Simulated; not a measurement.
Nudged elastic band, with input and output: AlNH6S

System: AlNH6S.
Method: RKS PBE0-D4/def2-SVP.

Figures and captions count atoms from 1; the log counts them from 0 in places.

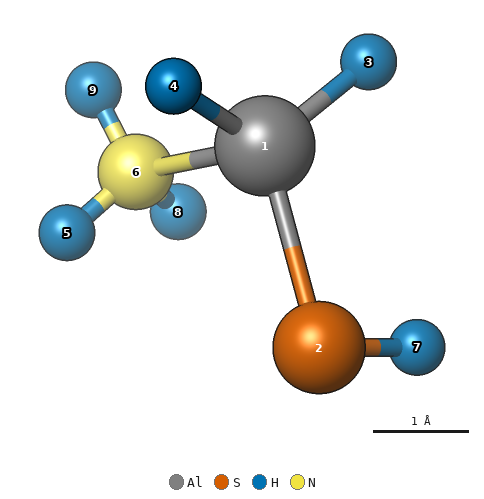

Fig. 1: The starting structure (ball-and-stick view, seen at a tilt; atoms are numbered from 1 in the order of the input). Sticks mark near contacts. Bond lengths as drawn: Al–H 1.59 to 1.60 Å, Al–N 2.05 Å, Al–S 2.24 Å, H–N 1.02 Å and H–S 1.34 Å.

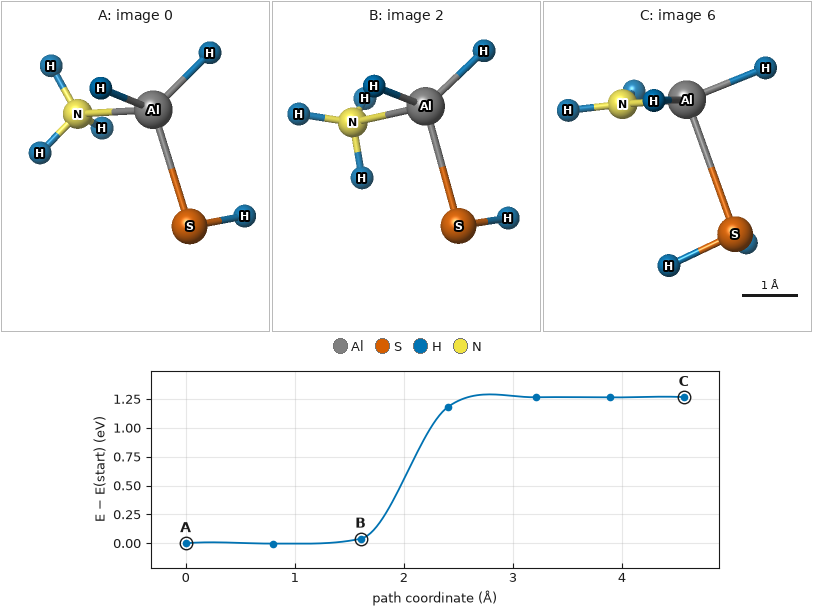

Fig. 2: Images of the last band (counted from 0; ball-and-stick, seen at a tilt) above the energy along the path; the line is a cubic interpolation that uses the forces. No image lies above both ends; the end is 1.267 eV above the start. The path is 4.57 Å long. The band converged in 15 iterations. The end points carry forces over 0.1 eV/Å, so they aren't fully relaxed minima and the barriers are approximate.

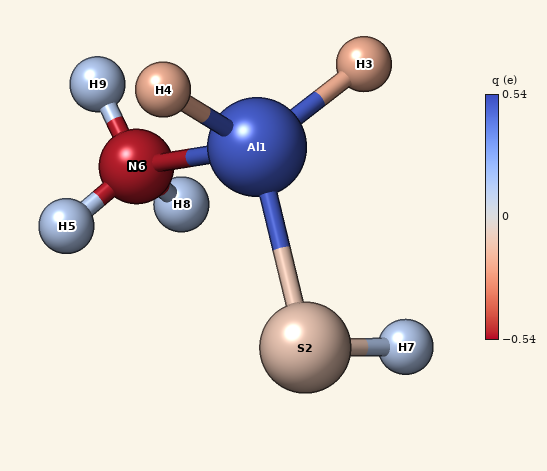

Fig. 3: Mulliken charges, as the colour of each atom (ball-and-stick view, seen at a tilt; atoms are numbered from 1 in the order of the input). By element: Al +0.49, S −0.10, H −0.19 to +0.13 and N −0.51 e.

These pictures come from the run below.

### The input
```yaml
crystal:
  periodic: [false, false, false]
  atoms:
    - {symbol: Al, position_ang: [-0.549875, 0.253334, -0.736973]}
    - {symbol: S, position_ang: [1.148032, 1.691552, -0.963481]}
    - {symbol: H, position_ang: [-0.492226, -1.049537, -1.656335]}
    - {symbol: H, position_ang: [-1.934530, 0.954818, -0.372542]}
    - {symbol: H, position_ang: [-0.000216, 0.175551, 1.775776]}
    - {symbol: N, position_ang: [-0.096626, -0.567183, 1.089868]}
    - {symbol: H, position_ang: [1.937554, 0.816124, -1.606801]}
    - {symbol: H, position_ang: [0.791182, -1.057891, 1.048803]}
    - {symbol: H, position_ang: [-0.803395, -1.216668, 1.421685]}
basis:
  gaussian: {orbitals: def2-SVP}
hamiltonian: {xc: pbe0, dispersion: d4}
neb:
  images: 5
  climbing: true
  max_iterations: 40
  initial_path: idpp
  final_atoms:
    - {symbol: Al, position_ang: [-0.831048, -0.230790, -0.528812]}
    - {symbol: S, position_ang: [1.078682, 1.538215, -0.851457]}
    - {symbol: H, position_ang: [-0.492497, -0.970532, -1.898611]}
    - {symbol: H, position_ang: [-1.960182, 0.886000, -0.403933]}
    - {symbol: H, position_ang: [1.069413, 1.966588, 0.421740]}
    - {symbol: N, position_ang: [-0.366654, -1.075569, 0.977021]}
    - {symbol: H, position_ang: [2.085558, 0.680344, -0.617464]}
    - {symbol: H, position_ang: [0.140634, -1.944510, 1.010795]}
    - {symbol: H, position_ang: [-0.724007, -0.849646, 1.890721]}
```

Command:
```bash
dft run in.yaml --threads 2 --pin off --events-out ev --progress --plain --max-ram 4352MiB
```

### What the program printed
```
Functional definition: PBE0
  name "PBE0"
  cite "Adamo & Barone, J. Chem. Phys. 110, 6158 (1999) doi:10.1063/1.478522"
  cite "Perdew, Burke & Ernzerhof, Phys. Rev. Lett. 77, 3865 (1996) doi:10.1103/PhysRevLett.77.3865"
  parent pbe
  parameter a = 0.25
  parameter kappa = 0.804
  parameter beta = 0.06672455060314922
  exchange = (1 - a)*pbe_x(kappa = kappa, mu = beta*pi^2/3) + a*exact_x
  correlation = pbe_c(beta = beta)
828 factors; integrals over basis functions are off by at most 3.4e-4 eV
mean field evaluation 1: about -19003.0638 eV, gradient 4.2e1 eV
mean field evaluation 2: about -19001.8540 eV, gradient 4.8e1 eV
mean field evaluation 4: about -19006.6092 eV, gradient 1.0e0 eV
mean field evaluation 8: about -19006.6253 eV, gradient 8.2e-3 eV
mean field -19006.62532792 eV, -698.4805976478 hartree, gradient 4.1e-5 eV, S^2 0.000000; 0 other end points of the search recorded, 0 dependent functions left out
the calculation of the forces begins
reference -19006.62535506 eV, -698.4805986451 hartree; 21, 21 occupied and 59, 59 virtual orbitals, 828 factors
826 factors; integrals over basis functions are off by at most 1.1e-3 eV
mean field evaluation 16: about -19005.1532 eV, gradient 8.0e0 eV
mean field -19005.36047858 eV, -698.4341152918 hartree, gradient 2.7e-5 eV, S^2 0.000000; 0 other end points of the search recorded, 0 dependent functions left out
[... from here on the field's lines of each further geometry are left out, up to the last ...]
WARN: NEB end point (image 0): max|allowed force component| = 2.338e-1 eV/Å (the criterion of neb.relax_end_points is 1.000e-2). That is over neb.f_tol: it is no minimum, so the barrier can be far off. Relax it first
WARN: NEB end point (image 6): max|allowed force component| = 2.887e-1 eV/Å (the criterion of neb.relax_end_points is 1.000e-2). That is over neb.f_tol: it is no minimum, so the barrier can be far off. Relax it first
NEB iter   1: max|band force component| = 3.808e0 eV/Å  barrier→ = 4.0552 eV  barrier← = 2.7886 eV  Δτ_max = 0.2000 Å  (179 SCF iters)
NEB iter   2: max|band force component| = 3.303e0 eV/Å  barrier→ = 3.1958 eV  barrier← = 1.9293 eV  Δτ_max = 0.2000 Å  (143 SCF iters)
NEB iter   3: max|band force component| = 7.407e0 eV/Å  barrier→ = 2.6380 eV  barrier← = 1.3714 eV  Δτ_max = 0.1009 Å  (137 SCF iters)
NEB iter   4: max|band force component| = 2.346e0 eV/Å  barrier→ = 2.2925 eV  barrier← = 1.0260 eV  Δτ_max = 0.2000 Å  (135 SCF iters)
NEB iter   5: max|band force component| = 1.521e0 eV/Å  barrier→ = 1.4756 eV  barrier← = 0.2091 eV  Δτ_max = 0.1019 Å  (129 SCF iters)
NEB iter   6: max|band force component| = 6.202e-1 eV/Å  barrier→ = 1.3098 eV  barrier← = 0.0433 eV  Δτ_max = 0.2000 Å  (133 SCF iters)
NEB iter   7: max|band force component| = 3.451e-1 eV/Å  barrier→ = 1.2853 eV  barrier← = 0.0188 eV  CI = image 5  Δτ_max = 0.2000 Å  (130 SCF iters)
NEB iter   8: max|band force component| = 1.056e0 eV/Å  barrier→ = 1.2934 eV  barrier← = 0.0269 eV  CI = image 3  Δτ_max = 0.1000 Å  (129 SCF iters)
NEB iter   9: max|band force component| = 6.603e-1 eV/Å  barrier→ = 1.2704 eV  barrier← = 0.0038 eV  CI = image 4  Δτ_max = 0.1900 Å  (129 SCF iters)
NEB iter  10: max|band force component| = 1.492e-1 eV/Å  barrier→ = 1.2675 eV  barrier← = 0.0010 eV  CI = image 4  Δτ_max = 0.1974 Å  (130 SCF iters)
NEB iter  11: max|band force component| = 7.529e-1 eV/Å  barrier→ = 1.2668 eV  barrier← = 0.0002 eV  CI = image 4  Δτ_max = 0.1003 Å  (129 SCF iters)
NEB iter  12: max|band force component| = 1.972e-1 eV/Å  barrier→ = 1.2659 eV  barrier← = -0.0007 eV  CI = image 4  Δτ_max = 0.0594 Å  (125 SCF iters)
NEB iter  13: max|band force component| = 6.041e-2 eV/Å  barrier→ = 1.2657 eV  barrier← = -0.0009 eV  CI = image 4  Δτ_max = 0.0298 Å  (130 SCF iters)
NEB iter  14: max|band force component| = 6.091e-2 eV/Å  barrier→ = 1.2655 eV  barrier← = -0.0010 eV  CI = image 4  Δτ_max = 0.0150 Å  (123 SCF iters)
the calculation of the forces begins
reference -19005.35842904 eV, -698.4340399728 hartree; 21, 21 occupied and 59, 59 virtual orbitals, 830 factors
these checks for a lower state are left out or cut short: stability, starts, cluster_reference, orbital_swaps, neighbouring_geometries, increment
830 factors; integrals over basis functions are off by at most 8.2e-4 eV
mean field -19005.35665777 eV, -698.4339748795 hartree, gradient 8.4e-7 eV, S^2 0.000000; 0 other end points of the search recorded, 0 dependent functions left out
the calculation of the forces begins
reference -19005.35668648 eV, -698.4339759348 hartree; 21, 21 occupied and 59, 59 virtual orbitals, 830 factors
NEB iter  15: max|band force component| = 3.202e-2 eV/Å  barrier→ = 1.2651 eV  barrier← = -0.0014 eV  CI = image 4  CI's point: of a kind that is not told: the force calls were inconclusive, a negative curvature could not be distinguished from the path's own, the only one lies far off the path, or fixed occupations may fill a level only in part  Δτ_max = 0.0000 Å  (1487 SCF iters)
Total energy: -19005.49489704 eV, -698.4390550793 hartree
Atom 0 at    -0.812009    -0.127022    -0.633001 Å, force    -0.006581     0.005814    -0.011639 eV/Å
Atom 1 at     0.940097     1.842277    -0.144629 Å, force    -0.010996     0.020729    -0.019801 eV/Å
Atom 2 at    -0.228922    -0.573943    -2.049166 Å, force     0.003823    -0.000744     0.004331 eV/Å
Atom 3 at    -2.147432     0.722323    -0.453367 Å, force     0.001951    -0.002402    -0.001320 eV/Å
Atom 4 at     1.061714     0.971847     0.891938 Å, force     0.004584    -0.027645     0.028422 eV/Å
Atom 5 at    -0.264624    -1.070017     0.813656 Å, force    -0.020408     0.026191    -0.023500 eV/Å
Atom 6 at     1.949379     1.259914    -0.827932 Å, force     0.007899    -0.001310    -0.005633 eV/Å
Atom 7 at     0.333017    -1.887717     0.749268 Å, force    -0.002027    -0.002834     0.015944 eV/Å
Atom 8 at    -0.831320    -1.137563     1.653233 Å, force     0.021757    -0.017800     0.013197 eV/Å
Dipole moment:     0.512201    -0.029822     0.294554 e Å
```

### The last band as extended XYZ (Å, eV, eV/Å)
```
9
Properties=species:S:1:pos:R:3:forces:R:3 image=0 energy=-19006.76002
Al   -0.5499    0.2533   -0.7370   -0.0278   0.0628  -0.0859
S     1.1480    1.6916   -0.9635   -0.0989   0.1380   0.1060
H    -0.4922   -1.0495   -1.6563    0.0063  -0.0553  -0.0327
H    -1.9345    0.9548   -0.3725   -0.0477   0.0223   0.0184
H    -0.0002    0.1756    1.7758    0.0316   0.1773   0.2028
N    -0.0966   -0.5672    1.0899   -0.0651   0.0894  -0.2338
H     1.9376    0.8161   -1.6068    0.1399  -0.1227  -0.1128
H     0.7912   -1.0579    1.0488    0.2313  -0.1379   0.0266
H    -0.8034   -1.2167    1.4217   -0.1697  -0.1737   0.1114
9
Properties=species:S:1:pos:R:3:forces:R:3 image=1 energy=-19006.76310
Al   -0.5588    0.2333   -0.7631    0.0003  -0.0019   0.0004
S     1.0314    1.8141   -0.8259   -0.0001   0.0014  -0.0005
H    -0.3638   -1.0100   -1.7500   -0.0006   0.0008   0.0007
H    -2.0056    0.8164   -0.4178    0.0006   0.0006   0.0007
H     0.3974    0.0866    1.6069   -0.0023   0.0005   0.0023
N    -0.0879   -0.6301    1.0620    0.0013   0.0011  -0.0037
H     1.9373    1.0546   -1.4795    0.0011  -0.0003  -0.0015
H     0.5497   -1.4225    0.9702   -0.0004  -0.0006   0.0014
H    -0.8997   -0.9424    1.5971    0.0000  -0.0017   0.0003
9
Properties=species:S:1:pos:R:3:forces:R:3 image=2 energy=-19006.72087
Al   -0.6435    0.2188   -0.7851    0.0431   0.0717  -0.0326
S     0.9264    1.8400   -0.5394   -0.0198   0.0523  -0.0903
H    -0.3404   -0.8738   -1.9090    0.0008  -0.0181   0.0222
H    -2.1174    0.7334   -0.4596    0.0109  -0.0072   0.0067
H     0.6634    0.0039    1.2002   -0.0441  -0.1537   0.1445
N    -0.0570   -0.6962    0.9698    0.0346   0.0272  -0.0054
H     1.9232    1.1147   -1.0942   -0.0082   0.0254  -0.0414
H     0.3852   -1.6126    0.8901   -0.0117   0.0024   0.0041
H    -0.7401   -0.7282    1.7272   -0.0056   0.0000  -0.0079
9
Properties=species:S:1:pos:R:3:forces:R:3 image=3 energy=-19005.57696
Al   -0.7649    0.0259   -0.6892    0.0696   0.1997  -0.0784
S     0.9475    1.7128   -0.1578   -0.0371  -0.1104   0.0959
H    -0.3080   -0.7025   -2.0263   -0.0207  -0.0465  -0.0103
H    -2.1668    0.7334   -0.4506   -0.0318  -0.0283  -0.0081
H     0.7506    0.4504    0.7980   -0.3886  -0.5941  -0.0273
N    -0.0807   -0.7894    0.9013    0.1957   0.2346   0.0092
H     1.9346    1.1410   -0.8849   -0.0344  -0.0256   0.0376
H     0.4024   -1.6864    0.8111    0.1124   0.1905  -0.0047
H    -0.7148   -0.8851    1.6983    0.1349   0.1800  -0.0140
9
Properties=species:S:1:pos:R:3:forces:R:3 image=4 energy=-19005.49487
Al   -0.8120   -0.1270   -0.6330   -0.0066   0.0058  -0.0116
S     0.9401    1.8423   -0.1446   -0.0110   0.0207  -0.0198
H    -0.2289   -0.5739   -2.0492    0.0038  -0.0007   0.0043
H    -2.1474    0.7223   -0.4534    0.0020  -0.0024  -0.0013
H     1.0617    0.9718    0.8919    0.0046  -0.0276   0.0284
N    -0.2646   -1.0700    0.8137   -0.0204   0.0262  -0.0235
H     1.9494    1.2599   -0.8279    0.0079  -0.0013  -0.0056
H     0.3330   -1.8877    0.7493   -0.0020  -0.0028   0.0159
H    -0.8313   -1.1376    1.6532    0.0218  -0.0178   0.0132
9
Properties=species:S:1:pos:R:3:forces:R:3 image=5 energy=-19005.49620
Al   -0.7983   -0.1585   -0.6348   -0.0162  -0.0250  -0.0081
S     0.9086    1.8731   -0.2163   -0.0025  -0.0115   0.0085
H    -0.2221   -0.4762   -2.0896    0.0087   0.0033   0.0028
H    -2.1030    0.7244   -0.3856    0.0073   0.0093   0.0044
H     1.0747    1.4930    1.0702   -0.0002   0.0113  -0.0031
N    -0.3310   -1.2674    0.6969   -0.0115   0.0305  -0.0132
H     2.0117    1.2044   -0.6175    0.0015  -0.0019   0.0005
H     0.3049   -2.0518    0.6094   -0.0015  -0.0017   0.0025
H    -0.8456   -1.3410    1.5675    0.0144  -0.0142   0.0057
9
Properties=species:S:1:pos:R:3:forces:R:3 image=6 energy=-19005.49348
Al   -0.7763   -0.1154   -0.6385   -0.0982  -0.0164  -0.0825
S     0.9830    1.7940   -0.2645   -0.0835   0.1695  -0.1853
H    -0.2970   -0.3792   -2.1348    0.0234  -0.0134  -0.0503
H    -2.0058    0.8310   -0.2772   -0.0430   0.0340   0.0211
H     0.8644    1.8137    1.0735   -0.0152   0.0232   0.2131
N    -0.3233   -1.3439    0.5790   -0.0147   0.2341  -0.1643
H     2.0478    0.9763   -0.2170    0.1821  -0.1165  -0.0009
H     0.2569   -2.1453    0.3927    0.1756  -0.2641  -0.0396
H    -0.7499   -1.4311    1.4868   -0.1264  -0.0504   0.2887
```

### Results in brief

| quantity | value |
| --- | --- |
| outcome | converged |
| highest image above the start | 1.265 eV |
| highest image above the end | −0.001 eV |
| dipole moment (one image of the band) | 2.84 D |
| hardware | 2 threads of Arm Neoverse V1, 23 GiB of memory available, shared host |
| wall time | 3 min (CPU time 5.8 min) |
| peak memory | 0.38 GiB |
